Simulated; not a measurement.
# Ge48F (charge −1): single-point calculation (part 1 of 2)

The run: single-point calculation of Ge48F (defect cell, 49 atoms in the cell, total charge −1). Method and program: DFT PBE, scalar-relativistic, plane waves, PAW, spin-polarised.

The structure derives from a Materials Project entry.

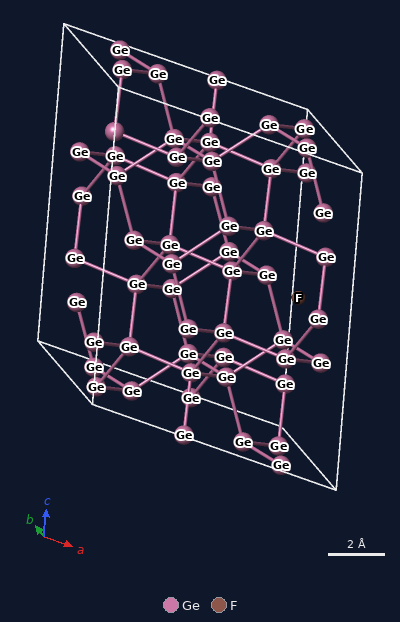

*The structure as given in the input (ball-and-stick view of the cell of the calculation, seen slightly off an axis). An atom can appear more than once, as a periodic image.*

Input file:
```yaml
crystal:
  lattice:
    - [-5.996379, 3.462011, 6.599378]
    - [5.996379, -3.462011, 6.599378]
    - [5.996379, 10.386033, -6.599378]
  atoms:
    - { symbol: Ge, position: [0.6992455979, 0.3617532416, -0.001718655] }
    - { symbol: Ge, position: [0.1993860831, 0.8619355019, -0.0015948599] }
    - { symbol: Ge, position: [0.0330731749, 0.197372766, 0.1656624414] }
    - { symbol: Ge, position: [0.5315566739, 0.6948016873, 0.1646948176] }
    - { symbol: Ge, position: [0.3640444795, 0.0282067857, 0.3308728951] }
    - { symbol: Ge, position: [0.8663484991, 0.5302229068, 0.3313810063] }
    - { symbol: Ge, position: [0.7005492503, 0.8617269859, 0.4983257936] }
    - { symbol: Ge, position: [0.1987162698, 0.363210664, 0.4982340795], spin: 0.2 }
    - { symbol: Ge, position: [0.0332002863, 0.6971578728, 0.6653439785] }
    - { symbol: Ge, position: [0.5315117386, 0.1960634818, 0.6660043695] }
    - { symbol: Ge, position: [0.3655057533, 0.5301673268, 0.8307055635] }
    - { symbol: Ge, position: [0.8650429008, 0.0284281386, 0.8319297068] }
    - { symbol: Ge, position: [0.1157924698, 0.4448177917, -0.0023449704] }
    - { symbol: Ge, position: [0.616356071, 0.9454688834, -0.0012081821] }
    - { symbol: Ge, position: [0.4492615638, 0.2785633997, 0.1649569782] }
    - { symbol: Ge, position: [0.9479473496, 0.7794068483, 0.1642238614] }
    - { symbol: Ge, position: [0.7825939296, 0.113945106, 0.3322219071], spin: 0.2 }
    - { symbol: Ge, position: [0.2828532725, 0.6123076303, 0.3321805293] }
    - { symbol: Ge, position: [0.1154153865, 0.9458502357, 0.4983324726] }
    - { symbol: Ge, position: [0.6177909537, 0.4452430235, 0.4983367214] }
    - { symbol: Ge, position: [0.4487805128, 0.7786404772, 0.6644271299] }
    - { symbol: Ge, position: [0.9485957898, 0.2800814193, 0.6642343724] }
    - { symbol: Ge, position: [0.7825583924, 0.6120920453, 0.8318142215] }
    - { symbol: Ge, position: [0.2819319918, 0.1138474276, 0.8325974229] }
    - { symbol: Ge, position: [0.3864962203, 0.0490473997, -0.0017200783] }
    - { symbol: Ge, position: [0.8864646557, 0.5490168624, -0.0015864458] }
    - { symbol: Ge, position: [0.7182850589, 0.8825612639, 0.1656001796] }
    - { symbol: Ge, position: [0.2198784484, 0.3830953183, 0.1646222867] }
    - { symbol: Ge, position: [0.0527449309, 0.716829554, 0.3308894696] }
    - { symbol: Ge, position: [0.5512274852, 0.2150499898, 0.3313671823] }
    - { symbol: Ge, position: [0.3866606625, 0.5477995452, 0.4983052003] }
    - { symbol: Ge, position: [0.8850737204, 0.0496037329, 0.4982349167], spin: 0.2 }
    - { symbol: Ge, position: [0.718225083, 0.3821662153, 0.6653254948] }
    - { symbol: Ge, position: [0.2199673598, 0.8844850748, 0.6659766676] }
    - { symbol: Ge, position: [0.050543635, 0.2151497687, 0.8306655728] }
    - { symbol: Ge, position: [0.5535293324, 0.7168578791, 0.831938474] }
    - { symbol: Ge, position: [0.8033906516, 0.1324340171, -0.0011694312] }
    - { symbol: Ge, position: [0.302853187, 0.6318787862, -0.002297615] }
    - { symbol: Ge, position: [0.1348045798, 0.9662972147, 0.1642145441] }
    - { symbol: Ge, position: [0.636400847, 0.4657082926, 0.164952413] }
    - { symbol: Ge, position: [0.4698346354, 0.7993645915, 0.3322350147] }
    - { symbol: Ge, position: [0.9683157306, 0.2997559995, 0.3322999616], spin: 0.2 }
    - { symbol: Ge, position: [0.8031762635, 0.6306668537, 0.4983553111] }
    - { symbol: Ge, position: [0.3024648329, 0.1328912511, 0.4983454479] }
    - { symbol: Ge, position: [0.1342467246, 0.4657525508, 0.6642129961] }
    - { symbol: Ge, position: [0.6357355675, 0.9656283092, 0.6644253898] }
    - { symbol: Ge, position: [0.4687163114, 0.3006773775, 0.8326041693] }
    - { symbol: Ge, position: [0.9697041129, 0.7992816307, 0.8318200269] }
    - { symbol: F, position: [0.8758718405, 0.3725658061, 0.4985076915], spin: 0.2 }
magnetization:
  spin_polarized: true
total_charge: -1
basis:
  ecutwfc: 420
  fft_grid_basis: typed
kpoints:
  mp_grid: { grid: [2, 2, 2] }
hamiltonian:
  xc: pbe
  pseudopotentials: { kind: paw }
scf:
  occupations: { method: gaussian, width: 0.05 }
output:
  forces: true
  stress: false
  eigenvalues: true
  bader: true
  write_density: true
  volumetric_format: npy
  populations: true
```

Launch command:
```bash
dft run input.yaml --threads 8 --pin off --max-ram 16384MiB --backend cpu --events-out ev --progress --plain --runs-dir out
```

What the program printed:
```
Engine: dft, x86_64-unknown-linux-gnu
Pseudopotentials: kind: paw
Pseudopotential: Ge, paw, valence charge 14, recommended cutoff 420 eV (normal), Ge.paw
Pseudopotential: F, paw, valence charge 7, recommended cutoff 420 eV (normal), F.paw
Functional definition: PBE
  parameter kappa = 0.804
  parameter beta = 0.06672455060314922
  exchange = pbe_x(kappa = kappa, mu = beta*pi^2/3)
  correlation = pbe_c(beta = beta)
Crystal: 49 atoms, lattice volume = 1096.000 Å³
Basis set: ecut = 420 eV, 21365 PW (Γ), exchange–correlation on 128×128×192 points (8 copies of the dense FFT grid, shifted against one another)
Bands: 409, of which v1, the nominal top of the filled ones, is band 340 counted from 1 (339 counted from 0)
Symmetry: 1 space group operations
Space group: P1 (ITA 1), of the structure as read, at distance tolerance 1.0e-4 Å
Magnetic group: BNS 1.1 (UNI 1), of the structure as read, at distance tolerance 1.0e-4 Å
k-points: 8
Non-local potential: Ge, projectors of the file, l = 0: 2, l = 1: 2, l = 2: 3, l = 3: 1
Non-local potential: F, projectors of the file, l = 0: 2, l = 1: 2, l = 2: 1
PAW form: soft (Blöchl's): semilocal exchange-correlation on the pseudo side does not see the compensation charge
PAW one-centre angular grid: Ge, 590 points (default); XC on 64 Gauss nodes
PAW one-centre angular grid: F, 110 points (default); XC on 64 Gauss nodes
Initial density: superposition of atomic densities (chi_scale 0.1, normalization cell, long waves 3 % of neutral atoms scaled as one to the charged cell's electrons (reshape's long-wave potential 1.03 eV rms, cloud 1.77 Å wide))
Starting moments: Σ|m| = 1 μB on 5 of 49 sites
Initial wavefunctions: pseudopotential atomic-orbital guess
Functional: x = pbe(κ = 0.804, μ = 0.2195149727645171), c = pbe(β = 0.06672455060314922)
SCF iter   1: F=—  HF=-207012.056858 eV  |F-HF|=—  |Δ(HF+E_count)|=         —  Δρ=7.42e-2 (↑7.42e-2 ↓6.99e-2)  dr2=5.09e2  dr2_m=3.62e-1  M=0.055 μB ∫|m|=0.090 μB  β_m=0.30  ethr=3.10e-3  ⟨swp⟩=6.0  Hψ=23271  notcnv=0  defer=1
preconditioner: auto → Kerker (q_TF=auto, 2.520 Å⁻¹)  [metal: Δε(μ)=0.009 eV  Ē_g=22.329 eV  σ=0.050 eV  W_gap=0.10  n_scr=300 (ndim 8)  ℏωp=29.2 eV  f_vac=0.008  D(μ)=30.34/eV (n_scr^D=204)]
spin=Collinear: Kerker preconditioning applied to the charge; magnetization (m = ρ↑ − ρ↓) channel mixes plain (no charge-response kernel on spin).
SCF iter   2: F=—  HF=-206963.682336 eV  |F-HF|=—  |Δ(HF+E_count)|=    4.84e1  Δρ=2.25e-2 (↑2.10e-2 ↓2.25e-2)  dr2=3.80e1  dr2_m=1.72e-1  M=0.005 μB ∫|m|=0.095 μB  β_m=0.30  ethr=3.10e-3  ⟨swp⟩=4.2  Hψ=17917  notcnv=0  defer=897
preconditioner: auto → Resta (q_TF=auto, 2.520 Å⁻¹)  ε∞=2.7  [insulator: Δε(μ)=0.122 eV  Ē_g=22.288 eV  σ=0.050 eV  W_gap=0.91  n_scr=300 (ndim 8)  ℏωp=29.2 eV  f_vac=0.010  D(μ)=1.33/eV (n_scr^D=0)  ε∞_Penn≈2.7]
spin=Collinear: Resta preconditioning applied to the charge; magnetization (m = ρ↑ − ρ↓) channel mixes plain (no charge-response kernel on spin).
SCF iter   3: F=—  HF=-206958.396189 eV  |F-HF|=—  |Δ(HF+E_count)|=    5.29e0  Δρ=1.32e-2 (↑1.22e-2 ↓1.32e-2)  dr2=7.76e0  dr2_m=8.72e-2  M=0.002 μB ∫|m|=0.079 μB  β_m=0.30  ethr=3.10e-3  ⟨swp⟩=3.8  Hψ=10520  notcnv=0  defer=973
SCF iter   4: F=—  HF=-206957.393515 eV  |F-HF|=—  |Δ(HF+E_count)|=    1.00e0  Δρ=6.99e-3 (↑6.87e-3 ↓6.99e-3)  dr2=2.28e0  dr2_m=4.35e-2  M=0.002 μB ∫|m|=0.059 μB  β_m=0.30  ethr=1.14e-3  ⟨swp⟩=2.8  Hψ=8185  notcnv=0  defer=979
SCF iter   5: F=—  HF=-206957.115255 eV  |F-HF|=—  |Δ(HF+E_count)|=   2.78e-1  Δρ=2.90e-3 (↑2.90e-3 ↓2.49e-3)  dr2=3.36e-1  dr2_m=2.21e-2  M=0.002 μB ∫|m|=0.044 μB  β_m=0.30  ethr=3.35e-4  ⟨swp⟩=2.7  Hψ=7574  notcnv=0  defer=979
SCF iter   6: F=—  HF=-206957.098379 eV  |F-HF|=—  |Δ(HF+E_count)|=   1.69e-2  Δρ=1.41e-3 (↑1.41e-3 ↓1.34e-3)  dr2=3.25e-2  dr2_m=1.14e-2  M=0.001 μB ∫|m|=0.031 μB  β_m=0.30  ethr=4.94e-5  ⟨swp⟩=2.6  Hψ=8647  notcnv=0  defer=976
Mixer restart at iter 6: flushing history
spin-set hold released at iteration 6 (site moments contracting): the magnetisation degrees of freedom join the quasi-Newton model from the next iteration; the mixer history was flushed
SCF iter   7: F=—  HF=-206957.107532 eV  |F-HF|=—  |Δ(HF+E_count)|=   9.15e-3  Δρ=1.00e-3 (↑9.92e-4 ↓1.00e-3)  dr2=1.70e-2  dr2_m=5.80e-3  M=0.001 μB ∫|m|=0.025 μB  β_m=0.65  ethr=4.78e-6  ⟨swp⟩=2.0  Hψ=6691  notcnv=0  defer=976
SCF iter   8: F=—  HF=-206957.126772 eV  |F-HF|=—  |Δ(HF+E_count)|=   1.92e-2  Δρ=3.22e-4 (↑3.22e-4 ↓2.33e-4)  dr2=3.86e-3  dr2_m=3.51e-5  M=0.000 μB ∫|m|=0.006 μB  β_m=0.60  ethr=2.50e-6  ⟨swp⟩=2.6  Hψ=8132  notcnv=0  defer=977
SCF iter   9: F=—  HF=-206957.127565 eV  |F-HF|=—  |Δ(HF+E_count)|=   7.93e-4  Δρ=1.21e-4 (↑9.18e-5 ↓1.21e-4)  dr2=5.32e-4  dr2_m=1.03e-5  M=-0.000 μB ∫|m|=0.003 μB  β_m=0.68  ethr=5.67e-7  ⟨swp⟩=3.2  Hψ=7955  notcnv=0  defer=977
SCF iter  10: F=—  HF=-206957.128206 eV  |F-HF|=—  |Δ(HF+E_count)|=   6.41e-4  Δρ=3.55e-5 (↑3.55e-5 ↓3.43e-5)  dr2=8.09e-5  dr2_m=2.01e-6  M=-0.000 μB ∫|m|=0.001 μB  β_m=0.81  ethr=7.82e-8  ⟨swp⟩=2.8  Hψ=7681  notcnv=0  defer=976
SCF iter  11: F=—  HF=-206957.128815 eV  |F-HF|=—  |Δ(HF+E_count)|=   6.09e-4  Δρ=2.47e-5 (↑2.47e-5 ↓2.17e-5)  dr2=4.88e-5  dr2_m=6.13e-8  M=-0.000 μB ∫|m|=0.000 μB  β_m=0.68  ethr=1.19e-8  ⟨swp⟩=3.3  Hψ=11765  notcnv=0  defer=976
SCF iter  12: F=—  HF=-206957.128817 eV  |F-HF|=—  |Δ(HF+E_count)|=   2.01e-6  Δρ=5.97e-6 (↑4.72e-6 ↓5.97e-6)  dr2=4.37e-6  dr2_m=5.31e-8  M=-0.000 μB ∫|m|=0.000 μB  β_m=0.66  ethr=7.18e-9  ⟨swp⟩=2.9  Hψ=7612  notcnv=0  defer=976
SCF iter  13: F=—  HF=-206957.128818 eV  |F-HF|=—  |Δ(HF+E_count)|=   6.52e-7  Δρ=3.57e-6 (↑2.19e-6 ↓3.57e-6)  dr2=3.06e-7  dr2_m=2.34e-8  M=-0.000 μB ∫|m|=0.000 μB  β_m=0.77  ethr=6.43e-10  ⟨swp⟩=2.0  Hψ=6674  notcnv=0  defer=976
SCF iter  14: F=—  HF=-206957.128818 eV  |F-HF|=—  |Δ(HF+E_count)|=   3.58e-7  Δρ=9.62e-7 (↑9.62e-7 ↓7.68e-7)  dr2=5.04e-8  dr2_m=1.74e-9  M=-0.000 μB ∫|m|=0.000 μB  β_m=0.74  ethr=1.47e-11  ⟨swp⟩=12.2  Hψ=30531  notcnv=0
SCF iter  15: F=-206957.128818 eV  HF=-206957.128818 eV  |F-HF|=5.24e-10  |Δ(HF+E_count)|=   2.77e-8  Δρ=2.99e-7 (↑2.55e-7 ↓2.99e-7)  dr2=3.75e-9  dr2_m=8.75e-11  M=-0.000 μB ∫|m|=0.000 μB  ethr=7.42e-12  ⟨swp⟩=3.0  Hψ=12964  notcnv=0
SCF 1 converged in 15 iterations: F = -206957.128818 eV  dr2 = 3.75e-9
  greatest PAW one-centre occupation: 0.998 electrons in one spin orbital (limit 2), on the Ge atom at site 19 (counted from 0), in its partial waves of l = 2
```

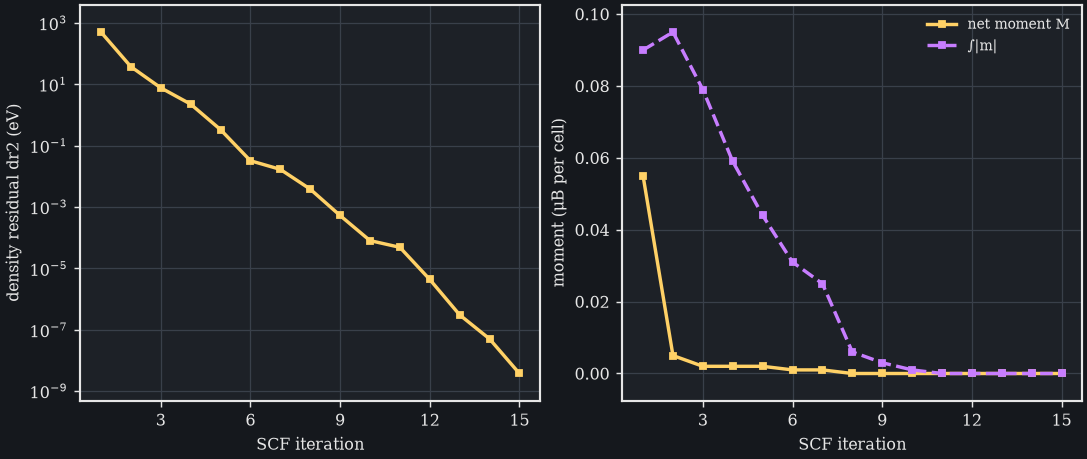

*Convergence of the self-consistent field: density residual dr2 and magnetic moment against the SCF iteration.*

The residual falls at every step. The net moment stays at 0.0 μB per cell, and ∫|m| falls to zero.

```
WARN: the starting moments were not kept: the SCF closed with an absolute magnetisation of 1.4e-5 μB, where they sum to 1 μB in size (5 sites). That is at most 0.1 of that sum. Measured as dr2_m measures the in/out step, that magnetisation stands 1.8e-11 eV from none, at or under the dr2_threshold of 1.0e-7 eV: it is no larger than a step whose dr2_m would equal this threshold. The system may hold no moment; this SCF shows only that its start led to no more than that. To try another start: raise the starting moments (crystal.atoms[].spin, magnetization.per_species, magnetization.initial_magnetization, or on a non-collinear deck that types none of these the spinor_matrix: blocks that start its atoms; where the total moment is fixed, keep their sum and leave initial_magnetization as it is; typed ones take the place of any that the run laid by itself, positive ones on a crystal's lanthanoids without a Hubbard term where scf.initial_density.shell_occupations: [] is typed) or, if the notice of its spin-set hold's release reads "site moments contracting" or "site moments show no strong build", lengthen the hold (scf.mixing.spin_hold: { on: { confirm: 4 } }). Each may lead to a state that holds a moment. A second SCF, from the converged charge density, with the starting moments and any scf.initial_density.shell_occupations laid on it anew, would have followed, and was not run: the deck does not ask for one (magnetization.retry_lost_moments is false, the default). To let it run, set magnetization.retry_lost_moments: true and run the deck again, where that key's refused combinations let it; where memory then withholds it, that run's warning says so.
SCF converged after 15 iterations
Magnetization: -0.0000 μB (340.0000 up, 340.0000 down)
Absolute magnetization: 0.0000 μB (∫|ρ↑−ρ↓|, with the PAW one-centre terms)
Spin contamination: 0.0000 ħ² per cell (⟨S²⟩ above its minimum at these occupations)
Per-site moments (μB) at R_I (Å): [(-1.308191253131888e-8, 1.0116889413978989), (-1.1932502567964475e-8, 1.0116164192312846), (1.1221750216591969e-7, 1.0117168303821775), (9.426795242606219e-9, 1.0108291706419912), (-1.712210343269584e-8, 1.0114322869512666), (5.400910244553132e-8, 1.0112375866681054), (1.455591684032743e-7, 1.0128284901710967), (-2.840237028792671e-7, 1.0111715206998826), (-5.6262728389518555e-8, 1.011504630520183), (-6.964540774129076e-9, 1.0115678700060153), (2.553600642816912e-8, 1.0120180327584225), (9.588213421655553e-9, 1.0102158831540566), (6.281526561035976e-9, 1.0107370801712232), (-1.723760957267404e-8, 1.0102265453868486), (-2.989670610791862e-9, 1.0111540413603755), (-1.8967703642611243e-8, 1.0114799130379484), (-1.7869440131820386e-7, 1.011190057168759), (-3.22202281600928e-8, 1.0127653308785167), (9.809730950837258e-8, 1.0130622686282034), (-7.063423546550435e-8, 1.0093821477916307), (-4.094605982303401e-9, 1.0133172621114885), (3.505676708342978e-8, 1.0108872522117627), (8.192838199739083e-9, 1.0114460021181317), (-9.472367668987121e-9, 1.0115680426472566), (-1.2194630935968765e-8, 1.0115795422470082), (-1.0787802628236672e-8, 1.011601740986579), (1.1024644031295222e-7, 1.01174305434729), (8.242488627994473e-9, 1.0107370801712232), (-1.6249100319624654e-8, 1.0114799130379484), (5.438322196936756e-8, 1.0111540413603755), (1.4545097150096686e-7, 1.0127653308785167), (-2.8580236295252447e-7, 1.0112769391974734), (-5.7021348576948905e-8, 1.0114460021181317), (-7.2323606578520085e-9, 1.0115680426472566), (2.619239696071986e-8, 1.01205152650681), (1.0017290991384363e-8, 1.0102265453868486), (-1.8595472435871247e-8, 1.0102158831540566), (4.865942856724648e-9, 1.0108291706419912), (-1.9142153938443836e-8, 1.0114322869512666), (-3.332043122508618e-9, 1.0112375866681054), (-3.303256925823761e-8, 1.0128284901710967), (-1.8135285768947577e-7, 1.0111715206998826), (-7.379466609584155e-8, 1.0093821477916307), (9.72227882336696e-8, 1.0131752332828419), (3.4116903781721584e-8, 1.0108872522117627), (-6.228411720081981e-9, 1.0133800909354833), (-9.184201609664164e-9, 1.0115678700060153), (8.108185270676626e-9, 1.011504630520183), (-1.2972921827767354e-6, 1.0708506590103228)]
Free energy (F): -206957.128818 eV
Harris-Foulkes:  -206957.128818 eV  (|F-HF|=5.24e-10)
Internal energy: -206957.126293 eV  (E = F + TS)
E sigma→0 (E₀):  -206957.127555 eV
Entropy (-TS):   -0.002526 eV (-0.052 meV/atom)
Fermi energy:    8.635953 eV
--- Per-component energies (eV) ---
  E_band       = -7186.823511
  E_kinetic    = 5571.299534
  E_local      = -119367.142066  (includes V_loc(G=0)·N_el)
  E_nonlocal   = 20163.433851
  E_hartree    = 52372.088430
  E_xc         = -3719.022689
  E_vxc        = -3219.016051  (∫ρ·V_xc dr)
  E_paw        = -97150.492745  (= ΣΔE_a)
  E_vpaw       = -15079.598903  (= ΣTr[D̂ρ^β])
  E_aug_tail   = 0.019503  (compensation charges beyond the density's cutoff)
  E_ewald      = -64827.310111
  E_smearing   = -0.002526  (= −TS)
  E_closure    = -0.000000  (closes the sum)
  E_deformation_potential = -14.115786  (in the stress; not in F)
  Σ components = -206957.128818   (vs F -206957.128818, Δ=0.00e0)
```

Run time: the run behind this (49 atoms in its input) took 3 min on 8 threads of Intel Xeon 6975P-C (Granite Rapids), with a peak memory of 12 GiB. The host was shared with other jobs. The program was a development build.
